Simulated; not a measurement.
Single-point calculation of ZrS

The run: single-point calculation of ZrS (Fm-3m, 2 atoms in the cell). Method and program: DFT, r2SCAN, dispersion d4, paw_fr, spin-orbit coupling.

The structure derives from an entry of the Crystallography Open Database. Figures and captions count atoms from 1; the log counts them from 0 in places.

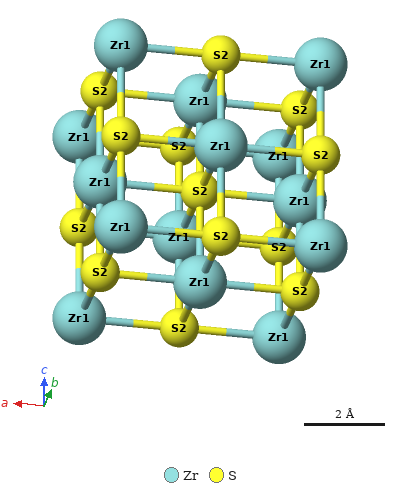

*The input geometry (ball-and-stick view of the cell 4 times as large as that of the calculation, set on its symmetry axes, seen at an oblique angle; atoms are numbered from 1 in the order of the input).*

Near neighbours in the crystal (not all of them lie inside the picture): Zr has 6 S at 2.56 Å; S has 6 Zr at 2.56 Å.

## The input
```yaml
crystal:
  lattice:
    - [0.0, 2.5591339373, 2.5591339373]
    - [2.5591339373, 0.0, 2.5591339373]
    - [2.5591339373, 2.5591339373, 0.0]
  atoms:
    - { symbol: Zr, position: [0.0, 0.0, 0.0] }
    - { symbol: S, position: [0.5, 0.5, 0.5] }
basis:
  ecutwfc: 500
kpoints:
  mp_grid: { grid: [14, 14, 14] }
hamiltonian:
  xc: r2scan
  pseudopotentials: { kind: paw_fr }
  dispersion: d4
scf:
  occupations: { method: gaussian, width: 0.1 }
  mixing: { preconditioner: ldos }
output:
  forces: true
  eigenvalues: true
  stress: true
magnetization:
  noncollinear: true
  spin_orbit: true
```

Machine: 1 thread of Arm Neoverse V2, 24 GiB of memory available, shared host.

Launched with:
```bash
dft run input.yaml --threads 1 --pin off --max-ram 2560MiB --backend cpu --events-out ev --progress --plain --runs-dir out
```

## Output
```
Engine: dft, aarch64-unknown-linux-gnu
Pseudopotentials: kind: paw_fr
Pseudopotential: Zr, paw_fr, valence charge 12, recommended cutoff 500 eV (meta_gga), Zr.paw#standard-fr
Pseudopotential: S, paw_fr, valence charge 6, recommended cutoff 500 eV (meta_gga), S.paw#standard-fr
Functional definition: r2SCAN
  parameter k0 = 0.174
  parameter k1 = 0.065
  parameter a1 = 4.9479
  exchange = r2scan_x(k0 = k0, k1 = k1, a1 = a1)
  correlation = r2scan_c
non-collinear run that drives no moment, with spin-orbit: no starting moment large enough to seed its density (crystal.atoms[].spin), no starting occupations that ask for one, no magnetisation constraint and no magnetic field, so the semilocal B_xc is pinned to zero
Crystal: 2 atoms, lattice volume = 33.520 Å³
Basis set: ecut = 500 eV, 869 PW (Γ), exchange–correlation on 108×108×108 points (64 copies of the dense FFT grid, shifted against one another)
Bands: 26, of which v1, the nominal top of the filled ones, is band 18 counted from 1 (17 counted from 0)
Symmetry: 48 space group operations + 48 with time reversal
Magnetic group: BNS 225.117 (UNI 1619), of the structure as read, at distance tolerance 3.2e-5 Å
k-points: 104 of 2744
Projection manifold: j_resolved (fully-relativistic pseudo-atomic orbitals)
Non-local potential: Zr, projectors of the file, l = 0: 3, l = 1: 4, l = 2: 4, l = 3: 4
Non-local potential: S, projectors of the file, l = 0: 2, l = 1: 4, l = 2: 4
PAW form: soft (Blöchl's): semilocal exchange-correlation on the pseudo side does not see the compensation charge
PAW frozen core: Zr, regenerated for the run's functional (the file was generated under x = pbe(κ = 0.804, μ = 0.2195149727645171), c = pbe(β = 0.06672455060314922))
PAW frozen core: S, regenerated for the run's functional (the file was generated under x = pbe(κ = 0.804, μ = 0.2195149727645171), c = pbe(β = 0.06672455060314922))
PAW one-centre angular grid: Zr, 590 points (default); XC on 224 Gauss nodes
PAW one-centre angular grid: S, 302 points (default); XC on 160 Gauss nodes
Initial density: superposition of atomic densities (chi_scale 0.1, normalization cell, long waves kept (reshape's long-wave potential 0.00 eV rms))
Initial wavefunctions: pseudopotential atomic-orbital guess
Functional: x = r2scan, c = r2scan; τ floored in thin density (d = 2e-4 eV/Å³)
spin=Noncollinear: LDOS preconditioning applied to the charge; magnetization (m_x, m_y, m_z) channels mix plain (no charge-response kernel on spin).
iter 1 solved again at ethr=9.94e-4 eV; its pass at ethr=3.10e-3 eV (dr2=1.79e-1 eV) is discarded
SCF iter   1: F=—  HF=-5098.715478 eV  |F-HF|=—  |Δ(HF+E_count)|=         —  Δρ=2.72e-2  dr2=1.78e-1  dr2_τ=6.61e-3  dr2_m=0.00e0 (ungated)  ethr=9.94e-4  |M|=0.00e0 ∫|m|=0.00e0 μB  |m|>n=0.0e0 m-floor=0.0e0 τ_xc=0.0e0  β_m=0.30  ⟨swp⟩=2.0  Hψ=19271  notcnv=0
automatic band count: the SCF goes on with 34 bands, as 26 were too few: the levels above may hold too much charge
SCF iter   2: F=—  HF=-5098.824641 eV  |F-HF|=—  |Δ(HF+E_count)|=   1.09e-1  Δρ=1.85e-2  dr2=6.72e-2  dr2_τ=7.05e-4  dr2_m=0.00e0 (ungated)  ethr=9.90e-4  |M|=0.00e0 ∫|m|=0.00e0 μB  |m|>n=0.0e0 m-floor=0.0e0 τ_xc=0.0e0  β_m=0.56  ⟨swp⟩=2.4  Hψ=2736  notcnv=0
SCF iter   3: F=—  HF=-5098.843077 eV  |F-HF|=—  |Δ(HF+E_count)|=   1.84e-2  Δρ=4.01e-3  dr2=3.57e-3  dr2_τ=1.11e-4  dr2_m=0.00e0 (ungated)  ethr=3.73e-4  |M|=0.00e0 ∫|m|=0.00e0 μB  |m|>n=0.0e0 m-floor=0.0e0 τ_xc=0.0e0  β_m=0.66  ⟨swp⟩=2.4  Hψ=2856  notcnv=0  defer=48
SCF iter   4: F=—  HF=-5098.846320 eV  |F-HF|=—  |Δ(HF+E_count)|=   3.24e-3  Δρ=1.00e-3  dr2=3.84e-4  dr2_τ=2.38e-6  dr2_m=0.00e0 (ungated)  ethr=1.98e-5  |M|=0.00e0 ∫|m|=0.00e0 μB  |m|>n=0.0e0 m-floor=0.0e0 τ_xc=0.0e0  β_m=0.83  ⟨swp⟩=2.3  Hψ=2489  notcnv=0  defer=52
SCF iter   5: F=—  HF=-5098.846797 eV  |F-HF|=—  |Δ(HF+E_count)|=   4.77e-4  Δρ=2.03e-4  dr2=1.17e-5  dr2_τ=1.46e-6  dr2_m=0.00e0 (ungated)  ethr=2.13e-6  |M|=0.00e0 ∫|m|=0.00e0 μB  |m|>n=0.0e0 m-floor=0.0e0 τ_xc=0.0e0  β_m=0.83  ⟨swp⟩=2.0  Hψ=2354  notcnv=0  defer=52
SCF iter   6: F=—  HF=-5098.846813 eV  |F-HF|=—  |Δ(HF+E_count)|=   1.65e-5  Δρ=8.50e-5  dr2=3.58e-6  dr2_τ=1.80e-8  dr2_m=0.00e0 (ungated)  ethr=6.51e-8  |M|=0.00e0 ∫|m|=0.00e0 μB  |m|>n=0.0e0 m-floor=0.0e0 τ_xc=0.0e0  β_m=0.92  ⟨swp⟩=2.0  Hψ=2452  notcnv=0  defer=52
SCF iter   7: F=-5098.846814 eV  HF=-5098.846814 eV  |F-HF|=1.19e-8  |Δ(HF+E_count)|=   4.22e-7  Δρ=1.09e-5  dr2=3.60e-8  dr2_τ=6.96e-10  dr2_m=0.00e0 (ungated)  ethr=5.56e-10  |M|=0.00e0 ∫|m|=0.00e0 μB  |m|>n=0.0e0 m-floor=0.0e0 τ_xc=0.0e0  ⟨swp⟩=6.1  Hψ=8458  notcnv=0
SCF 1 converged in 7 iterations: F = -5098.846814 eV  dr2 = 3.60e-8
  greatest PAW one-centre occupation: 0.989 electrons in one spin orbital (limit 2), on the Zr atom at site 0 (counted from 0), in its partial waves of l = 0
SCF converged after 7 iterations
Magnetization: |M| = 0.0000 μB,  M = (+0.0000, +0.0000, +0.0000) μB
Absolute magnetization: 0.0000 μB (∫|m|)
  site 0: m = (+0.0000, +0.0000, +0.0000) μB, |m| = 0.0000 μB  (R = 1.06 Å)
  site 1: m = (+0.0000, +0.0000, +0.0000) μB, |m| = 0.0000 μB  (R = 1.06 Å)
Free energy (F): -5098.846814 eV
Harris-Foulkes:  -5098.846814 eV  (|F-HF|=1.19e-8)
Internal energy: -5098.839828 eV  (E = F + TS)
E sigma→0 (E₀):  -5098.843321 eV
Entropy (-TS):   -0.006986 eV (-3.493 meV/atom)
Fermi energy:    16.100108 eV
--- Per-component energies (eV) ---
  E_band       = -62.315451
  E_kinetic    = 448.276833
  E_local      = -653.639684  (includes V_loc(G=0)·N_el)
  E_nonlocal   = 107.410723
  E_hartree    = 207.823713
  E_xc         = -251.106867
  E_vxc        = -310.414712  (∫ρ·V_xc dr)
  E_paw        = -3575.431248  (= ΣΔE_a)
  E_vpaw       = -86.365915  (= ΣTr[D̂ρ^β])
  E_aug_tail   = 0.000011  (compensation charges beyond the density's cutoff)
  E_vtau       = 16.772777  (kinetic-family band-sum trace: ∫τ·v_τ [+ j·A + Jᵃ·Aᵃ] dr)
  E_ewald      = -1381.647536
  E_disp       = -0.251332  (pairwise vdW)
  E_core_change = -0.274441  (= ΣΔE_core)
  E_smearing   = -0.006986  (= −TS)
  E_closure    = -0.000000  (closes the sum)
  Σ components = -5098.846814   (vs F -5098.846814, Δ=0.00e0)
--- Forces (eV/Å), atoms counted from 1 ---
  atom   1  Zr     0.00000000     0.00000000     0.00000000
  atom   2  S     -0.00000000     0.00000000    -0.00000000
  max |Σ_I F_I| component: 7.10e-30 eV/Å
--- Stress (GPa, compression-positive) ---
        8.742446      -0.000000       0.000000
        0.000000       8.742446      -0.000000
        0.000000      -0.000000       8.742446
  P = ⅓ Tr σ = 8.7424 GPa (87.424 kbar)
--- Band table (eV; the first three rows and the last of 104) ---
  k-point 0: bands = ["-35.5901", "-35.5901", "-14.0717", "-14.0717", "-12.3286", "-12.3286", "-12.3286", "-12.3286", "-1.0607", "-1.0607", "12.0149", "12.0149", "12.1562", "12.1562", "12.1562", "12.1562", "14.4723", "14.4723", "14.4723", "14.4723", "14.5319", "14.5319", "15.2997", "15.2997", "15.2997", "15.2997", "19.1341", "19.1341", "23.8186", "23.8186", "29.1046", "29.1046", "29.1046", "29.1046"]
  k-point 1: bands = ["-35.5881", "-35.5881", "-14.0802", "-14.0802", "-12.3482", "-12.3482", "-12.3306", "-12.3306", "-0.9814", "-0.9814", "11.6584", "11.6584", "11.7998", "11.7998", "11.8490", "11.8490", "14.6164", "14.6164", "14.6222", "14.6222", "14.6985", "14.6985", "15.6904", "15.6904", "15.6919", "15.6919", "19.4323", "19.4323", "24.0625", "24.0625", "28.7007", "28.7007", "28.8577", "28.8577"]
  k-point 2: bands = ["-35.5824", "-35.5824", "-14.1045", "-14.1045", "-12.4016", "-12.4016", "-12.3364", "-12.3364", "-0.7544", "-0.7544", "10.7676", "10.7676", "11.1775", "11.1775", "11.2306", "11.2306", "14.9445", "14.9445", "14.9527", "14.9527", "15.0317", "15.0317", "16.6425", "16.6425", "16.6525", "16.6525", "20.1980", "20.1980", "24.6522", "24.6522", "27.8681", "27.8681", "28.1097", "28.1097"]
  k-point 103: bands = ["-35.5365", "-35.5365", "-14.2738", "-14.2738", "-12.6136", "-12.6136", "-12.5444", "-12.5444", "0.2334", "0.2334", "9.3133", "9.3133", "9.4260", "9.4260", "9.6998", "9.6998", "15.4036", "15.4036", "16.7895", "16.7895", "18.1547", "18.1547", "18.7942", "18.7942", "19.0299", "19.0299", "24.1129", "24.1129", "24.7294", "24.7294", "25.4296", "25.4296", "26.6281", "26.6281"]
```

## Results in brief

- outcome: converged
- space group (tolerance 0.01 Å): Fm-3m (225)
- electrons treated: 18
- free energy: −5098.8468 eV
- Fermi energy: 16.100 eV
- gap on the k-point mesh: none (metallic)
- net moment of the cell: 0.00 μB
- integrated absolute moment: 0.00 μB
- pressure: 8.74 GPa
- largest force (length of the vector): under 0.001 eV/Å
- wall time: 40 s
- peak memory: 0.64 GiB

Settings chosen away from the usual ones: hamiltonian.pseudopotentials set to {"kind": "paw_fr"}; magnetization set to {"noncollinear": true, "spin_orbit": true}; hamiltonian.dispersion set to d4; scf.mixing.preconditioner set to ldos. The cell is under a pressure of 8.7 GPa at this level, so it is not at its equilibrium volume.
